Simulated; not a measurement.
# Ag 4d states at the surface of Ag

A free-standing slab of Ag with (111) faces, 6 atomic layers thick. A PBEsol calculation by the program (a plane-wave cutoff of 420 eV and 18 × 18 × 1 k-points). Curves are smoothed (Gaussian, σ = 0.15 eV).

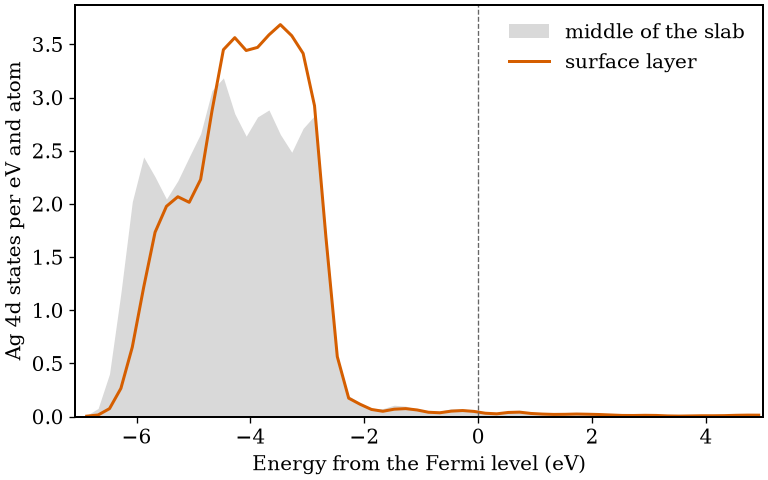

In the range drawn the filled Ag 4d states of a surface atom lie at −4.08 eV on average, those of an atom in the middle of the slab at −4.32 eV. At the Fermi level the two are alike to within a tenth.

So thin a slab has no true bulk in its middle.

Cost of the run (SCF, states at listed k-points, fields at the nuclei and DOS, PBEsol, Ag, 6 atoms, k-mesh 18×18×1, cutoff 420 eV): 14 s of wall time on 4 threads of Arm Neoverse V1, shared host.
